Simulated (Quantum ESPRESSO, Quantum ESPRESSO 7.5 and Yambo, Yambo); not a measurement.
# AlAs (F-43m): Bethe-Salpeter spectra with Yambo

Wanted: excitons and ε₂ of AlAs (F-43m), with cost.

Method: PBE and many-body steps on it, plane waves, in Quantum ESPRESSO 7.5 and Yambo 5.3.0.

### Step 1. The structure

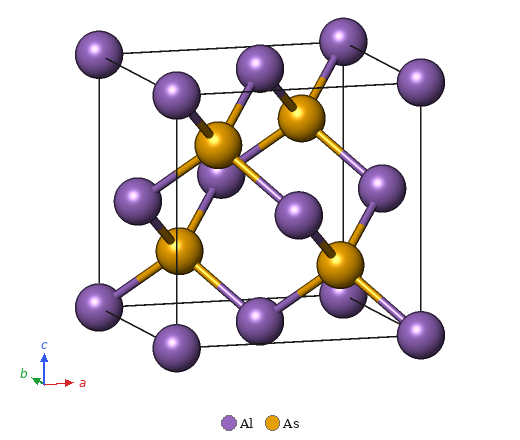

Start, viewed slightly off an axis; aluminium purple, arsenic orange. This picture shows the conventional cell, with its axes. Bonds to atoms that aren't drawn are left out. Some periodic images of atoms are drawn too.

The cell and positions come from the Crystallography Open Database and are kept as given unless a step says otherwise.

### Step 2. Empty states on the mesh, 4×4×4 mesh, 111 bands

This step: Quantum ESPRESSO 7.5; DFT, PBE, plane waves, norm-conserving pseudopotentials.

The sums over transitions need many empty states on a uniform mesh; this step solves for them.

File pw.in:

```
&control
  calculation = 'nscf'
  prefix = 'x'
  outdir = 'o'
  pseudo_dir = 'pseudo'
/
&system
  ibrav = 0
  nat = 2
  ntyp = 2
  ecutwfc = 76.0
  nbnd = 111
  force_symmorphic = .true.
/
&electrons
  conv_thr = 1e-9
  electron_maxstep = 80
  diago_full_acc = .true.
  diago_thr_init = 5e-6
/
ATOMIC_SPECIES
  Al 26.982 Al.upf
  As 74.922 As.upf
CELL_PARAMETERS angstrom
  0.0000000000 2.8304000000 2.8304000000
  2.8304000000 0.0000000000 2.8304000000
  2.8304000000 2.8304000000 -0.0000000000
ATOMIC_POSITIONS crystal
  Al 0.0000000000 0.0000000000 0.0000000000
  As 0.2500000000 0.2500000000 0.2500000000
K_POINTS automatic
  4 4 4 0 0 0
```

Started as:

```console
> OMP_NUM_THREADS=1 mpirun -n 8 pw.x -nk 4 -in pw.in > pw.out
```

Log:

```text
Program PWSCF v.7.5 starts

     This program is part of the open-source Quantum ESPRESSO suite
     for quantum simulation of materials; please cite
         "P. Giannozzi et al., J. Phys.:Condens. Matter 21 395502 (2009);
         "P. Giannozzi et al., J. Phys.:Condens. Matter 29 465901 (2017);
         "P. Giannozzi et al., J. Chem. Phys. 152 154105 (2020);
     in publications or presentations arising from this work. More details at

     Atomic positions and unit cell read from directory:
     o/x.save/

     Message from routine setup:
[...]
84.7215  84.7215  85.7814  85.9210  85.9210  87.0557  88.6519  88.6519
    90.7769  90.7769  91.2076  91.4048  91.4048  92.0567  92.1180  93.2288
    93.9912  94.0665  94.0665  94.1802  94.1802  95.3209  96.6651

          k = 0.3536 0.0000 0.0000 (  3479 PWs)   bands (ev):

     [... further k-points ...]

     highest occupied, lowest unoccupied level (ev):     6.5055    7.9419

     XML data file, pseudopotentials, collected wavefunctions

=------------------------------------------------------------------------------=
   JOB DONE.
=------------------------------------------------------------------------------=
```

Wall time 4.4 s (8 MPI ranks of Arm Neoverse V2, shared host); peak memory 0.5 GiB.

This step gave:

- gap: 1.436 eV
- k of the valence top: 0, 0, 0
- k of the conduction bottom: 0, -0.5, -0.5
- least direct gap: 2.045 eV
- k points computed: 8
- lowest point of the top converged band, above the valence top: 87.2744 eV

On this mesh the gap is 1.436 eV.

The density comes from a self-consistent run that is not shown.

### Step 3. Conversion and set-up

This step: Yambo 5.3.0; conversion and set-up on PBE, plane waves, norm-conserving pseudopotentials.

The states are converted to the many-body program's format and the q mesh is built.

Started as:

```console
> (cd o/x.save; p2y > p2y.log; mv SAVE ../..); yambo > setup.log
```

Log:

```text
 Yambo, version 5.3.0

 [02] CORE Variables Setup
 =========================

  [02.01] Unit cells
  ==================

  Cell kind             :  FCC
  Atoms in the cell     :  Al  As
  number of Al atoms    :  1
  number of As atoms    :  1

  List of atomic masses
  Mass of Al    :  26.98200
  Mass of As    :  74.92200

  List of atomic coordinates    : [cc]
  Al1       :  0.000000  0.000000  0.000000  order 1
  As1       :  2.674340  2.674340  2.674340  order 2

  Alat factors          :  5.348681  5.348681  5.348681 [a.u.]
  Direct lattice volume :  306.0343 [a.u.]
[...]
==========================================

 IBZ Q-points                                      :   8
 BZ  Q-points                                      :   64

 K/Q-points units:
 rlu = crystal or reduced units; cc = cartesian coordinates; iku = interal k-units

 Q [1]          [rlu]:  0.000000  0.000000  0.000000
 Q [2]          [rlu]:  0.81056E-17  0.81056E-17  0.25000
 Q [3]          [rlu]: -0.16211E-16 -0.16211E-16 -0.50000
[...]
Q [7]          [rlu]:  0.19445E-16 -0.50000     -0.50000
 Q [8]          [rlu]:  0.250000 -0.500000 -0.250000

  [03.01] X indexes
  =================

   [03.01.01] Sigma indexes
   ========================

 [06] Game Over & Game summary
```

### Step 4. Screening and self-energy, 4×4×4 mesh, 111 bands, screening to 129.3 eV

Now the one-shot GW correction: screening in the RPA, then the self-energy of the levels asked for.

This step: G0W0 on PBE, plane waves, norm-conserving pseudopotentials.

File gw1.in:

```
HF_and_locXC
gw0
dyson
ppa
em1d
rim_cut
RandQpts= 1000000
RandGvec= 1 RL
EXXRLvcs= 76 Ry
VXCRLvcs= 304 Ry
Chimod= "HARTREE"
% BndsRnXp
 1 | 111 |
%
NGsBlkXp= 9.5 Ry
% LongDrXp
 1 | 1 | 1 |
%
% GbndRnge
 1 | 111 |
%
DysSolver= "n"
ExtendOut
PPAPntXp= 27.21138 eV
% QPkrange
 1 | 8 | 7 | 13 |
%
```

Started as:

```console
> OMP_NUM_THREADS=1 mpirun -n 8 yambo -F gw1.in -J gw1 -C gw1 > gw1.log
```

Log:

```text
 Yambo, version 5.3.0

 [02] CORE Variables Setup
 =========================

  [... cell, symmetries and grids as in the set-up ...]

  [02.05] Energies & Occupations
  ==============================

  [X] === General ===
  [X] Electronic Temperature                        :  0.000000  0.000000 [eV K]
  [X] Bosonic    Temperature                        :  0.000000  0.000000 [eV K]
  [X] Finite Temperature mode                       : no
  [X] El. density                                   :  0.39692E+24 [cm-3]
[...]
Sx RL components                                 :   3527

   QP @ state[ 1 ] K range                          :   1   8
   QP @ state[ 1 ] b range                          :   7  13
   GF energies kind                                 : Perdew, Burke & Ernzerhof(X)+Perdew, Burke & Ernzerhof(C)
   GF WF`s kind                                     : Perdew, Burke & Ernzerhof(X)+Perdew, Burke & Ernzerhof(C)
   Xs energies kind                                 : Perdew, Burke & Ernzerhof(X)+Perdew, Burke & Ernzerhof(C)
   Xs WF`s kind                                     : Perdew, Burke & Ernzerhof(X)+Perdew, Burke & Ernzerhof(C)

 [11] Game Over & Game summary
```

Numbers from this step:

```yaml
g0w0_gap_on_the_mesh: 2.488 eV
starting_gap_on_the_mesh: 1.436 eV
k_of_the_valence_top: 0, 0, 0
k_of_the_conduction_bottom: 0, -0.5, -0.5
least_direct_g0w0_gap_on_the_computed_points: 3.128 eV
```

The gap on the mesh goes from 1.44 eV to 2.49 eV, a correction of +1.05 eV.

The gap opens by 1.051 eV; the next steps shift the empty bands rigidly by 1.083 eV, the correction at the start's least direct gap.

### Step 5. Excitons

Light makes an electron and a hole together. The Bethe-Salpeter equation adds their screened attraction and their exchange, in a window of bands around the gap.

This step: Bethe-Salpeter equation on PBE with a scissors shift, plane waves, norm-conserving pseudopotentials.

File bse3.in:

```
optics
bss
bse
em1s
dipoles
rim_cut
RandQpts= 1000000
RandGvec= 1 RL
Chimod= "HARTREE"
BSKmod= "SEX"
BSEmod= "resonant"
BSSmod= "d"
BSENGexx= 30 Ry
BSENGBlk= 6 Ry
% BSEQptR
 1 | 1 |
%
% BSEBands
 7 | 13 |
%
% BEnRange
 0 | 8 | eV
%
% BDmRange
 0.1 | 0.1 | eV
%
BEnSteps= 161
% BLongDir
 1 | 0 | 0 |
%
% BndsRnXs
 1 | 56 |
%
NGsBlkXs= 6 Ry
% LongDrXs
 1 | 1 | 1 |
%
% KfnQP_E
 1.083 | 1.0 | 1.0 |
%
WRbsWF
```

Started as:

```console
> OMP_NUM_THREADS=1 mpirun -n 8 yambo -F bse3.in -J bse3 -C bse3 > bse3.log
```

Log:

```text
 Yambo, version 5.3.0

 [02] CORE Variables Setup
 =========================

  [... cell, symmetries and grids as in the set-up ...]

  [02.05] Energies & Occupations
  ==============================

  [X] === General ===
  [X] Electronic Temperature                        :  0.000000  0.000000 [eV K]
  [X] Bosonic    Temperature                        :  0.000000  0.000000 [eV K]
  [X] Finite Temperature mode                       : no
  [X] El. density                                   :  0.39692E+24 [cm-3]
  [X] Fermi Level                                   :  6.505537 [eV]

  [X] === Gaps and Widths ===
  [X] Conduction Band Min                           :  1.436385 [eV]
  [X] Valence Band Max                              :  0.000000 [eV]
  [X] Filled Bands                                  :   9
  [X] Empty Bands                                   :   10  111
  [X] Direct Gap                                    :  2.044983 [eV]
  [X] Direct Gap localized at k                     :  1
  [X] Indirect Gap                                  :  1.436385 [eV]
  [X] Indirect Gap between kpts                     :   1   7
  [X] Last valence band width                       :  2.822646 [eV]
  [X] 1st conduction band width                     :  2.893489 [eV]

 [03] Transferred momenta grid and indexing
 ==========================================

 [BZ sampling] Q-grid is User defined and/or read from the database

 IBZ Q-points                                      :   8
 BZ  Q-points                                      :   64

 K/Q-points units:
 rlu = crystal or reduced units; cc = cartesian coordinates; iku = interal k-units

 Q [1]          [rlu]:  0.000000  0.000000  0.000000
 Q [2]          [rlu]:  0.81056E-17  0.81056E-17  0.25000
 Q [3]          [rlu]: -0.16211E-16 -0.16211E-16 -0.50000
 Q [4]          [rlu]: -0.97223E-17  0.25000      0.25000
 Q [5]          [rlu]:  0.15221E-16  0.25000      0.50000
 Q [6]          [rlu]: -0.71722E-16  0.25000     -0.25000
 Q [7]          [rlu]:  0.19445E-16 -0.50000     -0.50000
 Q [8]          [rlu]:  0.250000 -0.500000 -0.250000

  [03.01] X + BSE indexes
  =======================

   [03.01.01] Sigma indexes
   ========================

 [04] Coloumb potential Random Integration (RIM)
 ===============================================

  [04.01] RIM initialization
  ==========================

  * Diagonal components only detected *

  8 x (sBL volume)        :  0.101316 [a.u.]
  sBZ random points       :  1000000
  Points outside the sBZ  :   7968281
  RL volume               :  0.810531 [a.u.]
  Integrated volume       :  0.813757 [a.u.]

  [04.02] RIM integrals
  =====================

  Gamma point sphere radius             :  0.084562 [a.u.]
  Points outside the sphere             :   800476
  [Int_sBZ(q=0) 1/q^2]*(Vol_sBZ)^(-1/3) =:  7.776341
                                 should be <:  7.795600

  Summary of Coulomb integrals for non-metallic bands |Q|[au] RIM/Bare

  Q [1] 0.100000E-4 0.997530 * Q [2] 0.254334 1.068862
  Q [4] 0.293679 1.067204 * Q [6] 0.415325 1.029264
  Q [5] 0.487012 1.022872 * Q [3] 0.508667 1.020326
  Q [7] 0.587358 1.017560 * Q [8] 0.656687 1.014592

 [05] External/Internal QP corrections
 =====================================

 [QP_apply] Action to be applied: USER defined scissor

  [05.01]  QP corrections report
  ==============================

  [K+QP] === General ===
  [K+QP] Electronic Temperature                     :  0.000000  0.000000 [eV K]
  [K+QP] Bosonic    Temperature                     :  0.000000  0.000000 [eV K]
  [K+QP] Finite Temperature mode                    : no
  [K+QP] El. density                                :  0.39692E+24 [cm-3]
  [K+QP] Fermi Level                                :  0.000000 [eV]

  [K+QP] === Gaps and Widths ===
  [K+QP] Conduction Band Min                        :  2.519385 [eV]
  [K+QP] Valence Band Max                           :  0.000000 [eV]
  [K+QP] Filled Bands                               :   9
  [K+QP] Empty Bands                                :   10  111
  [K+QP] Direct Gap                                 :  3.127983 [eV]
  [K+QP] Direct Gap localized at k                  :  1
  [K+QP] Indirect Gap                               :  2.519385 [eV]
  [K+QP] Indirect Gap between kpts                  :   1   7
  [K+QP] Last valence band width                    :  2.822646 [eV]
  [K+QP] 1st conduction band width                  :  2.893489 [eV]

  [coarse-grid] Minimum Bare Gap        [ev]:  1.436385
  [coarse-grid] Minimum Gap Correction  [ev]:  1.083000

  Eqp @ K [1]
   -34.457      -34.457      -34.457      -34.446      -34.446      -11.870     -0.76091E-09 -0.35266E-09
    0.00000   3.12798   5.37665   5.37665   5.37665   9.97486  10.12765  10.12765
   12.54386  12.54386  12.54386  15.99395  24.86819  24.86819  24.86819  26.78323
  Eqp @ K [2]
  -34.45653 -34.45618 -34.45618 -34.44522 -34.44522 -11.29350  -3.38485  -0.47865
   -0.47865   3.69815   6.00055   6.00055   7.53496   9.41554   9.41554  10.50044
   13.48444  16.16093  16.16093  19.37358  19.37358  19.37466  20.52950  26.22640
  Eqp @ K [3]
[...]
Eqp @ K [4]
[...]
Eqp @ K [5]
[...]
[... 2 further k-points ...]
  Eqp @ K [8]
  -34.45628 -34.45581 -34.45437 -34.44564 -34.44469  -9.87301  -5.08372  -3.17535
   -2.82265   5.41287   6.72972   6.79003   7.15315  11.68879  13.46110  13.68628
   15.09352  17.39395  18.14041  18.89653  19.30823  20.13088  21.15068  21.35811

 [06] Dipoles
 ============

  [06.01] Setup: observables and procedures
  =========================================

  [WARNING] [r,Vnl^pseudo] included in position and velocity dipoles.

  [WARNING] In case H contains other non local terms, these are neglected

 [07] Static Dielectric Matrix
 =============================

 [SLK-Inversion]  Pools        :  2
 [SLK-Inversion]  BLACS grid   :  2  2

 [WR./bse3//ndb.em1s]------------------------------------------------------------
  Brillouin Zone Q/K grids (IBZ/BZ)                :    8   64    8   64
  RL vectors                                       :   4279 [WF]
  Coulomb cutoff potential                         : none
  Electronic Temperature                           :  0.000000 [K]
  Bosonic    Temperature                           :  0.000000 [K]
  Static diel. fun.  energies                      : Perdew, Burke & Ernzerhof(X)+Perdew, Burke & Ernzerhof(C)
  wavefunctions                                    : Perdew, Burke & Ernzerhof(X)+Perdew, Burke & Ernzerhof(C)
  Global Gauge                                     : length
  X matrix size                                    :   89
  X band range                                     :    1   56
  X e/h energy range                               : -1.000000 -1.000000 [eV]
  X Time ordering                                  : T
  X Hxc Kernel                                     : HARTREE
  X Drude frequency                                :  0.000000  0.000000
  X poles                                          :  100.0000 [o/o]
  RL vectors in the sum                            :   4279
  [r,Vnl] included                                 : yes
  Field direction                                  :  0.577350E-5  0.577350E-5  0.577350E-5
  BZ energy Double Grid                            : no
  BZ energy DbGd points                            : 0
  BZ Q point size factor                           : -1.000000
  X Optical Averaged directions                    : none

 [08] Bethe Salpeter Equation driver
 ===================================

  [08.01] Bethe Salpeter Equation @q1
  ===================================

   [08.01.01] Transition pre-analysis @q1
   ======================================

   [08.01.02] Transition Groups build-up @q1
   =========================================

   [BSK] Transition groups (total):   32
   [BSK] Size (resonant):   768
   [BSK]         (total):   768
   [BSK] N. of matrices :  1

   [08.01.03] Loading Dipoles @q1
   ==============================

   [08.01.04] Independent Particles properties @q1
   ===============================================

   ==========================================================

   [BSE] Exchange components :   893
   [BSE] Correlation components :    89   387

    [08.01.05.01] Screened interaction header I/O
    =============================================

    [08.01.05.02] Main kernel loop
    ==============================

    [08.01.05.03] Wave-Function Phases
    ==================================

    [BSE] WF phases found       :  50.96726 [o/o]

   [08.01.06] BSE solver(s) @q1
   ============================

   [SLK-Digonalization]  Pools        :  2
   [SLK-Digonalization]  BLACS grid   :  2  2

   [08.01.07] Diago Solver @q1
   ===========================

 [11] Game Over & Game summary
```

This step gave:

| Quantity | Value |
| --- | --- |
| transitions in the window | 768 |
| direct gap of the transition levels | 3.128 eV |
| lowest state | 2.952 eV |
| first strong exciton (over a fiftieth of the strongest listed) | 2.952 eV |
| binding of the lowest state below the direct gap | 0.1755 eV |
| Coulomb term of one mesh cell | 0.2011 eV |

The binding is 0.87 times the screened Coulomb term of one mesh cell (0.20 eV), so it is not shown settled.

The lowest state lies at 2.952 eV, 0.175 eV under the direct gap.

Lines within 3 meV are set at the lowest of them, and the highest group, which the list may cut short, is left out; lines within 3 meV are set at the lowest of them, and the highest group, which the list may cut short, is left out. Lines of the exciton spectrum (strongest = 100):

| position (eV) | lines merged | strength, relative |
| --- | --- | --- |
| 2.953 | 3 | 36 |
| 3.799 | 3 | 100 |
| 3.834 | 3 | 0.0 |
| 3.852 | 2 | 0.0 |
| 4.011 | 3 | 12 |

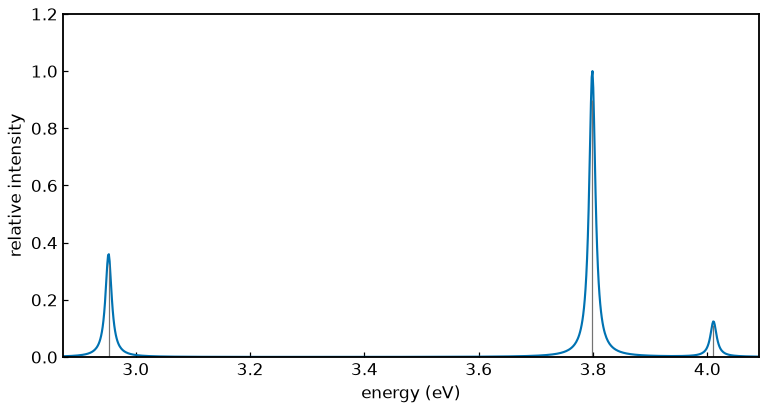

The exciton spectrum, broadened with Lorentzians of width 0.013 eV; bars mark the lines.

The ε₂ has structure finer than the step of the table below, so its rows give means over 0.5 eV, whole bins alone (the curve runs from 0 to 8 eV). Peaks (eV: height): BSE 2.95: 34.2, 3.80: 93.8, 5.00: 48.1, 6.30: 17.6; no electron-hole interaction 3.15: 19.0, 4.15: 58.5, 5.30: 72.7, 6.50: 24.3.

Field along x; broadening 0.1 eV; transition window only. Limits: finite bands, cutoff and mesh; exchange with frozen shells missing; no spin-orbit coupling; coarse k mesh; exciton not shown settled in the k mesh. ε₂ against photon energy; means over each step:

| photon energy (eV) | BSE | no electron-hole interaction |
| --- | --- | --- |
| 0.5 | 0.208 | 0.153 |
| 1.0 | 0.292 | 0.203 |
| 1.5 | 0.449 | 0.289 |
| 2.0 | 0.828 | 0.462 |
| 2.5 | 2.87 | 1.03 |
| 3.0 | 17.3 | 9.12 |
| 3.5 | 19.5 | 4.71 |
| 4.0 | 39.8 | 32.2 |
| 4.5 | 17.0 | 14.9 |
| 5.0 | 36.2 | 28.5 |
| 5.5 | 6.54 | 37.2 |
| 6.0 | 6.71 | 7.72 |
| 6.5 | 8.43 | 16.2 |
| 7.0 | 1.69 | 2.92 |
| 7.5 | 1.60 | 1.59 |

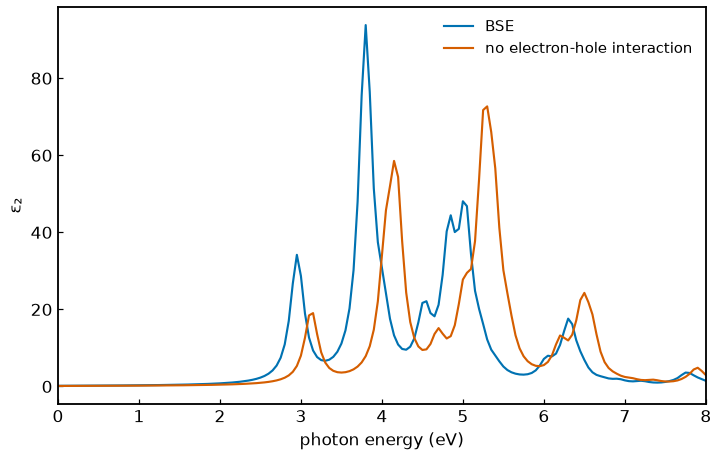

ε₂, plotted against photon energy.

[end of part 1 of 3]

[Paths, hosts, dates, memory and timing lines, banners, echoed tables and standing remarks are left out of the program output.]

[Logs are printed without paths, hosts, clocks, repeated set-up lines and the standing remarks that a program may print on its own settings, such as how far it seeks lower states.]

[Runs of the session that timed out or met a known fault of the program may be left out.]

[Hosts, paths, dates, database ids (printed as entryN), source tags and the programs' standing remarks are cut or masked in the printed files.]
